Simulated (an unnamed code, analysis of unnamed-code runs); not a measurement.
## MgH2 (P4_2/mnm): V_H, q = +1

Aim: the structure, spin and electronic states of V_H in MgH2 (P4_2/mnm) with charge +1. The model is a cell of 96 host atoms with 1 H taken out.

Main program and level: unnamed code; plane-wave PAW DFT, PBEsol; relaxation and single points of a defect supercell at fixed charge in a uniform background.

## 1. Set-up

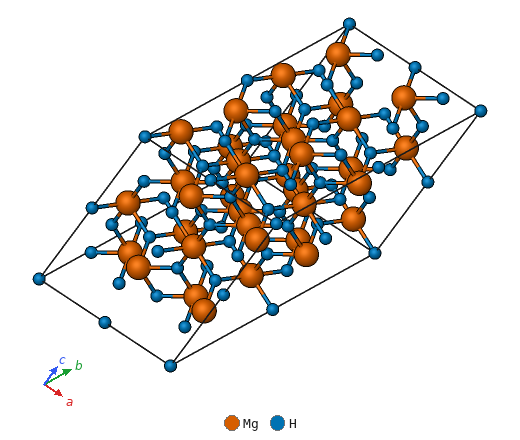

Start, viewed slightly off an axis; magnesium orange, hydrogen blue. Bonds to atoms that aren't drawn are left out. Some periodic images of atoms are drawn too.

The cell holds 95 atoms: 32 Mg and 63 H. Cell: a = 10.787 Å, b = 10.787 Å, c = 12.663 Å, α = 54.1°, β = 54.1°, γ = 71.9°. It derives from MgH2 (space group P4_2/mnm). Nearest the centre at fractional (0.473, 0.277, 0.625): Mg60 at 1.93 Å, Mg16 at 1.95 Å, Mg86 at 1.95 Å, H23 at 2.48 Å, H21 at 2.74 Å, H92 at 2.74 Å, H18 at 2.74 Å, H76 at 2.74 Å. The cell carries charge +1.

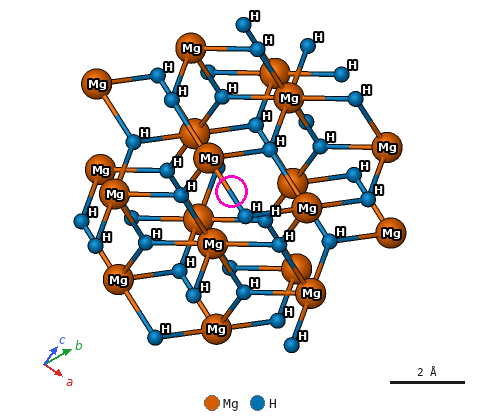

The atoms within 5 Å of the centre. A ring marks the centre wherever it is empty.

Known beforehand: the electronic dielectric constant, (4.16, 4.16, 4.21), and the static one, (11.89, 11.89, 8.50), from a response run on this crystal (DFPT, PBEsol) at that run's own cell.

The cell's shortest repeat is 10.8 Å.

## 2. Geometry, PBEsol

Random displacements of about 0.05 Å break the site symmetry at the start, so that the relaxation can reach a distorted minimum if there is one. Forces are taken at the zone centre alone. The cell holds 1 electron fewer than the neutral one, with a uniform background that keeps it neutral on the whole.

The input, qp1.relax_smeared/input.yaml:

```yaml
crystal:
  lattice:
    - [0.0, 4.47718515, 3.0077407]
    - [4.47718515, 0.0, 3.0077407]
    - [4.47718515, 4.47718515, 0.0]
  atoms:
    - { symbol: Mg, position: [0.25, 0.25, 0.25] }
    - { symbol: Mg, position: [0.75, 0.75, 0.75] }
    - { symbol: Mg, position: [0.0, 0.0, 0.0] }
    - { symbol: Mg, position: [0.5, 0.5, 0.5] }
    - { symbol: H, position: [0.0, 0.0, 0.69554375] }
    - { symbol: H, position: [0.5, 0.5, 0.19554375] }
    - { symbol: H, position: [0.44554375, 0.05445625, 0.75] }
    - { symbol: H, position: [0.94554375, 0.55445625, 0.25] }
    - { symbol: H, position: [0.0, 0.0, 0.30445625] }
    - { symbol: H, position: [0.5, 0.5, 0.80445625] }
    - { symbol: H, position: [0.05445625, 0.44554375, 0.75] }
    - { symbol: H, position: [0.55445625, 0.94554375, 0.25] }
  supercell: [2, 2, 2]
  defects: [{ vacancy: 19 }]
total_charge: 1
basis:
  ecutwfc: 420
  xc_grid: 2
hamiltonian:
  xc: pbesol
kpoints:
  mp_grid: { grid: [1, 1, 1] }
scf:
  occupations: { method: fermi_dirac, width: 0.01 }
  max_iter: 80
output:
  forces: true
  charged_corrections: { epsilon: [4.16, 4.16, 4.21], static_epsilon: [11.89, 11.89, 8.5] }
relax:
  f_tol: 0.01
  max_steps: 80
  random_displacement: { amplitude: 0.05, seed: 7 }
checkpoint:
  write: "../qp1.relax_smeared.run"
  compress: false
  write_wavefunctions: true
  write_every: 100000
```

Run with:

```
$ dft run input.yaml --threads 4 --pin off --max-ram 7536MiB --backend cpu --events-out ev --progress --plain --runs-dir out
```

Numbers of over 12 decimals in the logs are rounded to 6 here.

What it wrote:

```text
[... repeated set-up lines and file paths are left out, and long positions are rounded to six places ...]
Engine: dft, x86_64-unknown-linux-gnu
Pseudopotentials: kind: paw
Pseudopotential: Mg, paw, valence charge 10, recommended cutoff 420 eV (normal), Mg.paw
Pseudopotential: H, paw, valence charge 1, recommended cutoff 420 eV (normal), H.paw
Functional definition: PBEsol
  exchange = pbesol_x
  correlation = pbesol_c
Crystal: 95 atoms, lattice volume = 964.652 Å³
Basis set: ecut = 420 eV, 18765 PW (Γ), exchange–correlation on 150×150×180 points (8 copies of the dense FFT grid, shifted against one another)
Bands: 286, of which v1, the nominal top of the filled ones, is band 191 counted from 1 (190 counted from 0)
Symmetry: 1 space group operations
k-points: 1
Non-local potential: Mg, projectors of the file, l = 0: 3, l = 1: 2, l = 2: 1
Non-local potential: H, projectors of the file, l = 0: 2, l = 1: 1
PAW form: soft (Blöchl's): semilocal exchange-correlation on the pseudo side does not see the compensation charge
PAW frozen core: Mg, regenerated for the run's functional, and the local potential with it (the file was generated under x = pbe(κ = 0.804, μ = 0.219515), c = pbe(β = 0.066725))
PAW one-centre angular grid: Mg, 110 points (default); XC on 64 Gauss nodes
PAW one-centre angular grid: H, 110 points (default); XC on 64 Gauss nodes
Initial density: superposition of atomic densities (neutral atoms scaled as one to the charged cell's electrons: chi_scale 0, normalization atom), corrected by the library's trained network
Initial wavefunctions: pseudopotential atomic-orbital guess
Functional: x = pbesol(κ = 0.804, μ = 0.123457), c = pbesol(β = 0.046)
SCF iter   1: F=—  HF=-62191.437388 eV  |F-HF|=—  |Δ(HF+E_count)|=         —  Δρ=9.43e-3  dr2=1.03e0  ethr=1.77e-3  ⟨swp⟩=6.0  Hψ=1162  notcnv=0  defer=64
preconditioner: auto → Resta (q_TF=auto, 2.338 Å⁻¹)  ε∞=2.9  [insulator: Δε(μ)=2.175 eV  Ē_g=9.863 eV  σ=0.010 eV  W_gap=1.00  n_scr=200 (ndim 8)  ℏωp=13.4 eV  f_vac=0.000  D(μ)=0.00/eV (n_scr^D=0)  ε∞_Penn≈2.9]
SCF iter   2: F=—  HF=-62191.143007 eV  |F-HF|=—  |Δ(HF+E_count)|=   2.94e-1  Δρ=4.54e-3  dr2=2.55e-1  ethr=2.69e-4  ⟨swp⟩=2.0  Hψ=334  notcnv=0  defer=90
SCF iter   3: F=—  HF=-62191.051904 eV  |F-HF|=—  |Δ(HF+E_count)|=   9.11e-2  Δρ=5.97e-4  dr2=5.03e-3  ethr=6.67e-5  ⟨swp⟩=3.0  Hψ=265  notcnv=0  defer=90
SCF iter   4: F=—  HF=-62191.052116 eV  |F-HF|=—  |Δ(HF+E_count)|=   2.11e-4  Δρ=1.54e-4  dr2=2.61e-4  ethr=1.32e-6  ⟨swp⟩=2.0  Hψ=360  notcnv=0  defer=90
SCF iter   5: F=—  HF=-62191.052072 eV  |F-HF|=—  |Δ(HF+E_count)|=   4.40e-5  Δρ=3.14e-5  dr2=9.75e-6  ethr=6.84e-8  ⟨swp⟩=2.0  Hψ=472  notcnv=0  defer=90
SCF iter   6: F=-62191.052074 eV  HF=-62191.052074 eV  |F-HF|=4.03e-8  |Δ(HF+E_count)|=   2.04e-6  Δρ=7.94e-6  dr2=8.82e-7  ethr=6.54e-10  ⟨swp⟩=4.0  Hψ=733  notcnv=0
SCF 1 converged in 6 iterations: F = -62191.052074 eV  dr2 = 8.82e-7
  greatest PAW one-centre occupation: 1.000 electrons in one spin orbital (limit 2), on the Mg atom at site 24 (counted from 0), in its partial waves of l = 0
relax step   1: F+E_penalty+E_count = -62191.05207356 eV  Δ(F+E_penalty+E_count) = +0.000e0 eV  max|allowed force component| = 1.065e0 eV/Å  Δτ_max = 0.0000 Å  (6 SCF iters, dr2 threshold 2.50e-6 eV, accepted)
[... the SCF cycles and remarks between the steps are left out from here to the last step ...]
relax step   2: F+E_penalty+E_count = -62192.09645188 eV  Δ(F+E_penalty+E_count) = -1.044e0 eV  max|allowed force component| = 3.120e-1 eV/Å  Δτ_max = 0.1948 Å  (5 SCF iters, dr2 threshold 7.09e-5 eV, accepted)
relax step   3: F+E_penalty+E_count = -62192.29978732 eV  Δ(F+E_penalty+E_count) = -2.033e-1 eV  max|allowed force component| = 4.598e-2 eV/Å  Δτ_max = 0.1080 Å  (5 SCF iters, dr2 threshold 6.08e-6 eV, accepted)
relax step   4: F+E_penalty+E_count = -62192.30639222 eV  Δ(F+E_penalty+E_count) = -6.605e-3 eV  max|allowed force component| = 4.360e-3 eV/Å  Δτ_max = 0.0208 Å  (5 SCF iters, dr2 threshold 1.32e-7 eV, accepted)
iter 1 solved again at ethr=7.07e-12 eV; its pass at ethr=3.10e-3 eV (dr2=2.70e-8 eV) is discarded
SCF iter   1: F=—  HF=-62192.306401 eV  |F-HF|=—  |Δ(HF+E_count)|=         —  Δρ=1.89e-6  dr2=2.72e-8  ethr=7.07e-12  ⟨swp⟩=1.0  Hψ=794  notcnv=0  defer=89
SCF iter   2: F=-62192.306392 eV  HF=-62192.306392 eV  |F-HF|=4.85e-9  |Δ(HF+E_count)|=   8.43e-6  Δρ=8.88e-7  dr2=8.95e-9  ethr=7.07e-12  ⟨swp⟩=4.0  Hψ=734  notcnv=0
SCF 5 converged in 2 iterations: F = -62192.306392 eV  dr2 = 8.95e-9
relax step   5: F+E_penalty+E_count = -62192.30639223 eV  Δ(F+E_penalty+E_count) = -7.181e-9 eV  max|allowed force component| = 4.364e-3 eV/Å  Δτ_max = 0.0000 Å  (2 SCF iters, accepted)
NSCF: frozen V_eff on 1 k-points
the band table was solved once a step of the walk had ended and its energy, with any forces and stress, was formed, with the checks that follow a solve (1180 applications of the Hamiltonian). They found nothing against the state; [...]
SCF converged after 2 iterations
Free energy (F): -62192.306392 eV
Harris-Foulkes:  -62192.306392 eV  (|F-HF|=4.85e-9)
Internal energy: -62192.306392 eV  (E = F + TS)
E sigma→0 (E₀):  -62192.306392 eV
Fermi energy:    3.559259 eV
--- Per-component energies (eV) ---
  E_band       = -11933.322708
  E_kinetic    = 3287.880530
  E_local      = -55089.396961  (includes V_loc(G=0)·N_el)
  E_nonlocal   = 3152.653578
  E_hartree    = 19759.148029
  E_xc         = -1478.005999
  E_vxc        = -1920.865914  (∫ρ·V_xc dr)
  E_paw        = -9022.192733  (= ΣΔE_a)
  E_vpaw       = -881.811750  (= ΣTr[D̂ρ^β])
  E_aug_tail   = -0.079617  (compensation charges beyond the density's cutoff)
  E_ewald      = -22804.196811
  E_core_change = 1.883593  (= ΣΔE_core)
  E_smearing   = -0.000000  (= −TS)
  E_closure    = 0.000000  (closes the sum)
  E_deformation_potential = 10.108831  (in the stress; not in F)
  Σ components = -62192.306392   (vs F -62192.306392, Δ=0.00e0)
--- Forces (eV/Å), atoms counted from 1 ---
  atom   1  Mg     0.00157829    -0.00105958    -0.00105171
  atom   2  Mg     0.00151107     0.00158295    -0.00079586
  [... 13 atoms left out ...]
  atom  16  Mg     0.00353853    -0.00221010    -0.00381667
  [... 1 atom left out ...]
  atom  18  H      0.00033617    -0.00174787    -0.00054565
  [... 2 atoms left out ...]
  atom  21  H      0.00219104    -0.00048121    -0.00062143
  [... 1 atom left out ...]
  atom  23  H     -0.00321037     0.00436455     0.00029098
  [... 33 atoms left out ...]
  atom  57  H     -0.00090474    -0.00072328    -0.00081609
  [... 2 atoms left out ...]
  atom  60  Mg     0.00244518    -0.00246570    -0.00118670
  [... 4 atoms left out ...]
  atom  65  H      0.00052756     0.00115788     0.00016573
  [... 10 atoms left out ...]
  atom  76  H      0.00000972    -0.00137372     0.00088362
  [... 9 atoms left out ...]
  atom  86  Mg     0.00239538    -0.00349510     0.00330432
  [... 5 atoms left out ...]
  atom  92  H      0.00129655    -0.00014543     0.00033071
  [... 3 atoms left out ...]
  max |Σ_I F_I| component: 5.60e-5 eV/Å
--- Charged-cell corrections in eV (Makov–Payne, q = +1.000 e, ε = [11.890, 11.890, 8.500]) ---
  F (periodic)     = -62192.306392  (uncorrected; the corrections below are reported, never added to it)
  E_corr1          = +0.197949  (monopole, q²α_M/2ε̄L, of the cell on which ε is isotropic)
  F Makov-Payne    = -62192.108443  (F + E_corr1; no measured alignment; for a localised charge, not one spread in a band: unchecked)
  no potential alignment in this run, which stands beside a crystal: run the host's input off dft write-host-input, and read the two finished runs by dft place-levels (neither reads a slab, a wire or a sheet, whose cell leaves a vacuum)
--- Band table (eV) ---
  k-point 0: bands = ["-71.6320", "-71.6316", "-71.5758", "-71.3417", [... 278 left out ...] "12.3604", "12.6845", "12.8256", "13.0221"]
--- Relaxed structure (5 steps of the walk, 5 accepted, 0 SCFs on fresh bases) ---
  F+E_penalty+E_count = -62192.30639223 eV   max|allowed force component| = 4.364e-3 eV/Å
  atoms:
    - { symbol: Mg, position: [0.124786, 0.123402, 0.126015] }
    - { symbol: Mg, position: [0.375553, 0.374412, 0.373530] }
    [... 13 atoms left out ...]
    - { symbol: Mg, position: [0.218507, 0.254559, 0.763464] }
    [... 1 atom left out ...]
    - { symbol: H, position: [0.256615, 0.246485, 0.600228] }
    [... 2 atoms left out ...]
    - { symbol: H, position: [0.256713, 0.246526, 0.896628] }
    [... 1 atom left out ...]
    - { symbol: H, position: [0.284234, 0.465658, 0.625039] }
    [... 33 atoms left out ...]
    - { symbol: H, position: [0.735759, 0.253306, 0.409193] }
    [... 2 atoms left out ...]
    - { symbol: Mg, position: [0.645884, 0.104124, 0.625101] }
    [... 4 atoms left out ...]
    - { symbol: H, position: [0.735639, 0.253378, 0.601911] }
    [... 10 atoms left out ...]
    - { symbol: H, position: [0.503378, 0.493264, 0.353547] }
    [... 9 atoms left out ...]
    - { symbol: Mg, position: [0.495304, 0.531476, 0.486729] }
    [... 5 atoms left out ...]
    - { symbol: H, position: [0.503362, 0.493448, 0.649941] }
    [... 3 atoms left out ...]
```

Wall time 11 s (4 threads of Intel Xeon 6975P-C (Granite Rapids), shared host); peak memory 1.4 GiB; 39 s of CPU time.

Relaxation path:

```tsv
step	energy less that of the first step (eV)	largest force component (eV/Å)
1	0.0000	1.0650
2	-1.0444	0.3120
3	-1.2477	0.0460
4	-1.2543	0.0044
5	-1.2543	0.0044
```

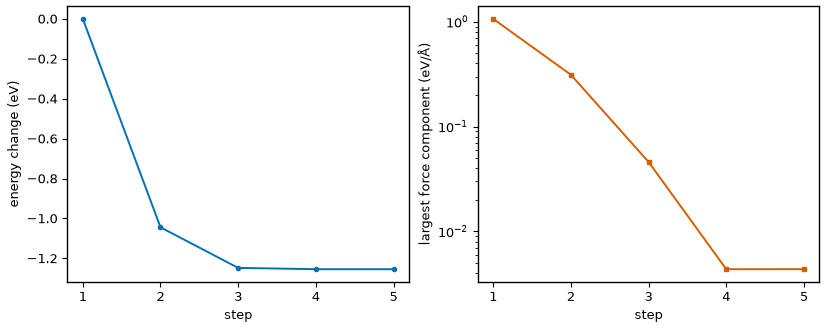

Energy and largest force along the relaxation.

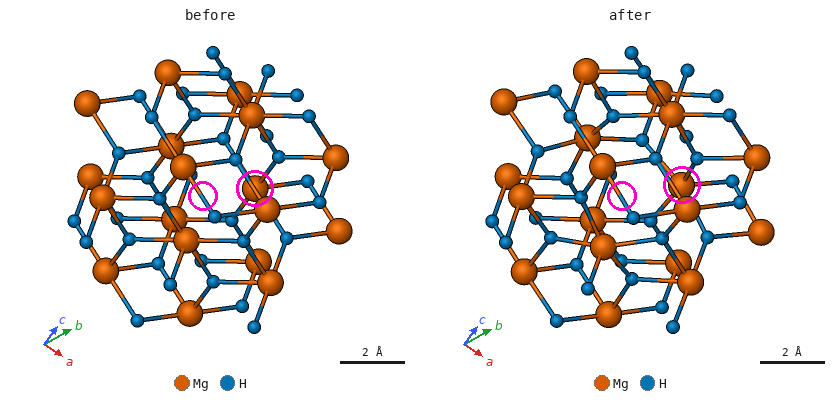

Before and after: the atoms that start within 5 Å of the centre. Mg86, which moves most, is ringed if it is among them. A ring with no atom in it marks the empty centre.

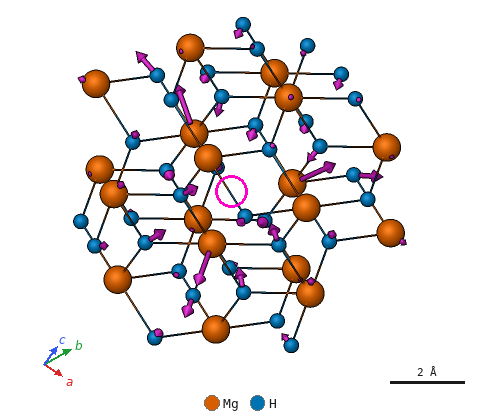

Displacements in the relaxation from the typed sites near the centre, exaggerated, the mean shift taken out; the longest in the cell stands for 0.28 Å. A ring marks the centre wherever it is empty.

The atoms that moved most (Å, from the sites as typed, ahead of the random displacement, the mean shift of all atoms taken out):

```tsv
atom	dx	dy	dz	length
Mg86	0.159	-0.158	0.161	0.276
Mg16	0.158	-0.159	-0.162	0.276
Mg60	-0.190	0.191	0.000	0.269
H82	0.049	-0.054	0.137	0.155
H22	0.052	-0.052	-0.137	0.155
H95	-0.100	0.100	0.000	0.141
H68	0.090	-0.064	0.067	0.129
H65	0.063	-0.089	-0.066	0.128
```

The largest force component ends at 0.0044 eV/Å, within the tolerance of 0.01 eV/Å. The energy fell by 1.25 eV, counted from the randomly displaced start.

The atoms nearest to the centre after the run:

```tsv
atom	distance (Å)
Mg60	2.192
Mg86	2.219
Mg16	2.219
H23	2.387
H68	2.616
H65	2.618
H57	2.618
H64	2.620
H76	2.664
H21	2.666
H18	2.666
H92	2.667
```

(Continued in part 2 of 2.)

[Logs are printed without paths, hosts, clocks, repeated set-up lines and the standing remarks that a program may print on its own settings, such as how far it seeks lower states.]

[Hosts, paths, dates, database ids (printed as entryN), source tags and the programs' standing remarks are cut or masked in the printed files.]

[A defect's name tells the site on which it was built; relaxed atoms can leave that site.]

[For some hosts the program warned that the k-mesh of the response run may be too coarse for force constants and the static dielectric constant; such warnings are not shown here.]
